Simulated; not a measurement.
**BN: single-point calculation**

BN (R3m, 2 atoms in the cell), computed with DFT, LDA, plane waves, PAW, no spin polarisation.

The structure derives from a Materials Project entry. Figures and captions count atoms from 1; the log counts them from 0 in places.

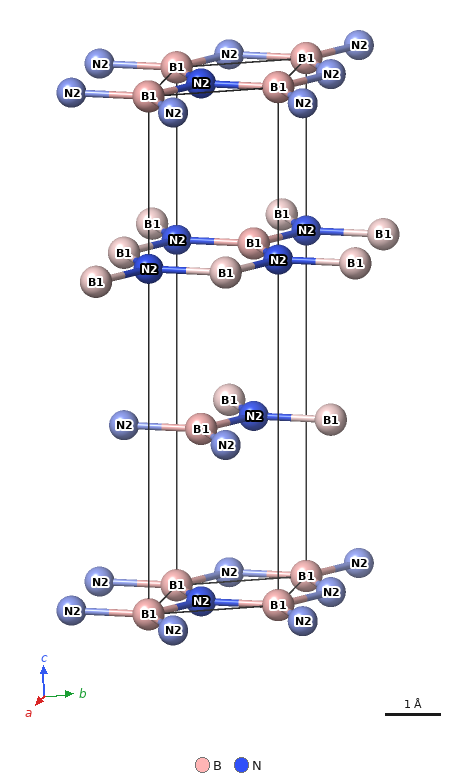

The structure as given in the input (ball-and-stick view of the cell 3 times as large as that of the calculation, set on its symmetry axes, seen slightly off an axis; neighbours outside the cell are drawn fainter; atoms are numbered from 1 in the order of the input). Near neighbours in the crystal (not all of them lie inside the picture): B has 3 N at 1.44 Å; N has 3 B at 1.44 Å.

Key numbers

```json
{"quantity": "outcome", "value": "converged"}
{"quantity": "space group (tolerance 0.01 Å)", "value": "R3m (160)"}
{"quantity": "electrons treated", "value": "8"}
{"quantity": "free energy", "value": "−526.3481 eV"}
{"quantity": "Fermi energy", "value": "6.870 eV"}
{"quantity": "gap on the k-point mesh", "value": "4.04 eV"}
{"quantity": "pressure", "value": "−0.01 GPa"}
{"quantity": "largest force (length of the vector)", "value": "under 0.001 eV/Å"}
{"quantity": "hardware", "value": "1 thread of Intel Xeon (Granite Rapids), 32 GiB of memory available, shared host"}
{"quantity": "wall time", "value": "1.3 s"}
{"quantity": "peak memory", "value": "0.35 GiB"}
```

Notes

Settings chosen away from the usual ones: scf.convergence.dr2_threshold set to 1e-05. These settings are looser than, or depart from, a standard set-up, so the numbers are not reference values for this system. Warnings of the run: the SCF threshold is loose for the printed forces; the SCF threshold is looser than advised for the printed stress.

Input file
```yaml
crystal:
  lattice:
    - [1.2442989914, 0.7183963576, 3.2270098025]
    - [-1.2442989914, 0.7183963576, 3.2270098025]
    - [0.0, -1.4367927153, 3.2270098025]
  atoms:
    - { symbol: B, position: [0.9997366518, 0.9997366518, 0.9997366518] }
    - { symbol: "N", position: [0.3326963482, 0.3326963482, 0.3326963482] }
basis:
  ecutwfc: 420
kpoints:
  mp_grid: { grid: [12, 12, 12] }
hamiltonian:
  xc: lda
scf:
  occupations: { method: gaussian, width: 0.02 }
  convergence: { dr2_threshold: 1.0e-05 }
output:
  forces: true
  eigenvalues: true
  stress: true
```

Run as:
```bash
dft run input.yaml --threads 1 --pin off --max-ram 3072MiB --backend cpu --events-out ev --progress --plain --runs-dir out
```

Log
```
Warning: scf.convergence.dr2_threshold = 1e-5 eV is looser than this run's default, which is 1e-7 eV or tighter. The error in the forces grows as the threshold's square root, so leave the key out unless less accurate forces are enough
Warning: output.stress: scf.convergence.dr2_threshold = 1e-5 eV is looser than the 2e-10 eV advised for a printed stress (1e-10 eV for each atom of the cell: 2). What an SCF threshold leaves in a stress goes as its square root, and in the free energy as the threshold itself, and one threshold admits the most on a small cell: of the crystals measured, under no hybrid functional and no lock of the moments, on runs that ended without the residual-converged pass, on stresses that held no estimate of that error, the worst erred by over 100 MPa in a component at 1e-7 eV an atom and by under 5 at 1e-10. Set scf.convergence.dr2_threshold to 2e-10 eV or tighter. The threshold is an SCF's pass mark: one that does not reach it within its budget of iterations ends unconverged, or closes short of it on a stop that the run arms, and scf.convergence.dr2_threshold's page says what that costs each kind of run
basis.fft_grid_basis auto: the FFT boxes are laid along the combinations [[1, 0, -1], [0, 1, -1], [0, 0, 1]] of the cell's own vectors, 2.489, 2.489 and 3.532 Å long. The dense box has 18×18×24 points. Along the cell's own vectors, as sized, it would have 24×24×24, 1.78 times as many. Of the 6 symmetry operations that the crystal satisfies within crystal.symmetry.tolerance (time reversal apart; of a slab, those that keep its plane) the dense box along the cell's own vectors carries 6, and the one as laid loses 4 of those. basis.fft_grid_basis: typed keeps the cell's own vectors: state it where this run's energies or levels are differenced outside the engine with another run's, or held beside a run that keeps those vectors.
Engine: dft, x86_64-unknown-linux-gnu
Pseudopotentials: kind: paw
Pseudopotential: B, paw, valence charge 3, recommended cutoff 420 eV (normal), B.paw
Pseudopotential: N, paw, valence charge 5, recommended cutoff 420 eV (normal), N.paw
Functional definition: SPW92
  exchange = slater_x
  correlation = pw_c
Crystal: 2 atoms, lattice volume = 17.308 Å³
Basis set: ecut = 420 eV, 311 PW (Γ), FFT grids on a1−a3, a2−a3, a3
Bands: 8, of which v1, the nominal top of the filled ones, is band 4 counted from 1 (3 counted from 0)
Symmetry: 6 space group operations
Space group: R3m (ITA 160), of the structure as read, at distance tolerance 2.6e-5 Å
k-points: 189 of 1728 (time reversal used)
Non-local potential: B, projectors of the file, l = 0: 2, l = 1: 2, l = 2: 1
Non-local potential: N, projectors of the file, l = 0: 2, l = 1: 2, l = 2: 1
PAW form: soft (Blöchl's): semilocal exchange-correlation on the pseudo side does not see the compensation charge
PAW frozen core: B, regenerated for the run's functional, and the local potential with it (the file was generated under x = pbe(κ = 0.804, μ = 0.2195149727645171), c = pbe(β = 0.06672455060314922))
PAW frozen core: N, regenerated for the run's functional, and the local potential with it (the file was generated under x = pbe(κ = 0.804, μ = 0.2195149727645171), c = pbe(β = 0.06672455060314922))
PAW one-centre angular grid: B, 110 points (default); XC on 64 Gauss nodes
PAW one-centre angular grid: N, 110 points (default); XC on 64 Gauss nodes
Initial density: superposition of atomic densities (neutral atoms: chi_scale 0, normalization atom), corrected by the library's trained network
Initial wavefunctions: pseudopotential atomic-orbital guess
Functional: x = slater, c = lda
SCF iter   1: F=—  HF=-526.351306 eV  |F-HF|=—  |Δ(HF+E_count)|=         —  Δρ=8.93e-3  dr2=1.26e-2  ethr=1.77e-3  ⟨swp⟩=4.9  Hψ=10171  notcnv=0
preconditioner: auto → none  [insulator: Δε(μ)=3.935 eV  Ē_g=18.591 eV  σ=0.020 eV  W_gap=1.00  n_scr=2 (ndim 8)  ℏωp=25.2 eV  f_vac=0.000  D(μ)=0.00/eV (n_scr^D=0)  ε∞_Penn≈2.8]
SCF iter   2: F=—  HF=-526.348514 eV  |F-HF|=—  |Δ(HF+E_count)|=   2.79e-3  Δρ=4.21e-3  dr2=1.39e-3  ethr=1.58e-4  ⟨swp⟩=2.3  Hψ=3920  notcnv=0
SCF iter   3: F=—  HF=-526.348123 eV  |F-HF|=—  |Δ(HF+E_count)|=   3.91e-4  Δρ=1.59e-3  dr2=1.85e-4  ethr=1.74e-5  ⟨swp⟩=2.2  Hψ=2827  notcnv=0
iter 4 did not close the SCF: its close was put off for the readings that it lacked (scf_convergence_deferred on its scf_iter line)
SCF iter   4: F=-526.348083 eV  HF=-526.348084 eV  |F-HF|=1.39e-6  |Δ(HF+E_count)|=   3.83e-5  Δρ=2.61e-4  dr2=5.65e-6  ethr=2.32e-6  ⟨swp⟩=1.0  Hψ=1512  notcnv=0
iter 5 did not close the SCF: its close was put off for the readings that it lacked (scf_convergence_deferred on its scf_iter line)
SCF iter   5: F=-526.348084 eV  HF=-526.348084 eV  |F-HF|=1.83e-9  |Δ(HF+E_count)|=   4.38e-7  Δρ=2.86e-5  dr2=6.66e-8  ethr=7.06e-8  ⟨swp⟩=2.2  Hψ=2233  notcnv=0
SCF iter   6: F=-526.348084 eV  HF=-526.348084 eV  |F-HF|=3.49e-9  |Δ(HF+E_count)|=   9.59e-9  Δρ=9.39e-6  dr2=5.81e-9  ethr=8.32e-10  ⟨swp⟩=1.1  Hψ=4872  notcnv=0
SCF 1 converged in 6 iterations: F = -526.348084 eV  dr2 = 5.81e-9
  greatest PAW one-centre occupation: 0.793 electrons in one spin orbital (limit 2), on the N atom at site 1 (counted from 0), in its partial waves of l = 0
SCF converged after 6 iterations
Free energy (F): -526.348084 eV
Harris-Foulkes:  -526.348084 eV  (|F-HF|=3.49e-9)
Internal energy: -526.348084 eV  (E = F + TS)
E sigma→0 (E₀):  -526.348084 eV
Fermi energy:    6.870052 eV
--- Per-component energies (eV) ---
  E_band       = -17.887418
  E_kinetic    = 183.789564
  E_local      = -334.941402  (includes V_loc(G=0)·N_el)
  E_nonlocal   = 60.057505
  E_hartree    = 105.758831
  E_xc         = -91.271521
  E_vxc        = -113.823086  (∫ρ·V_xc dr)
  E_paw        = -191.855303  (= ΣΔE_a)
  E_vpaw       = -24.487391  (= ΣTr[D̂ρ^β])
  E_aug_tail   = 0.000094  (compensation charges beyond the density's cutoff)
  E_ewald      = -258.011731
  E_core_change = 0.125878  (= ΣΔE_core)
  E_smearing   = -0.000000  (= −TS)
  E_closure    = -0.000000  (closes the sum)
  Σ components = -526.348084   (vs F -526.348084, Δ=0.00e0)
--- Forces (eV/Å), atoms counted from 1 ---
  atom   1  B     -0.00000000    -0.00000000     0.00041192
  atom   2  N     -0.00000000     0.00000000    -0.00030487
  max |Σ_I F_I| component: 1.07e-4 eV/Å
--- Stress (GPa, compression-positive) ---
       -0.003028      -0.000000      -0.000000
       -0.000000      -0.003028       0.000000
       -0.000000       0.000000      -0.031049
  P = ⅓ Tr σ = -0.0124 GPa (-0.124 kbar)
--- Band table (eV; the first three rows and the last of 189) ---
  k-point 0: bands = ["-12.8616", "0.8215", "3.5909", "3.5909", "10.0100", "16.5987", "16.5987", "18.0757"]
  k-point 1: bands = ["-12.7207", "0.9644", "3.0264", "3.3278", "10.2956", "16.5278", "17.1958", "17.5970"]
  k-point 2: bands = ["-12.3053", "1.3685", "1.6301", "2.6904", "11.0461", "16.2098", "16.5247", "18.8182"]
  k-point 188: bands = ["-12.4783", "-1.6669", "3.5641", "3.5641", "15.2627", "16.4990", "16.4990", "17.7078"]
```
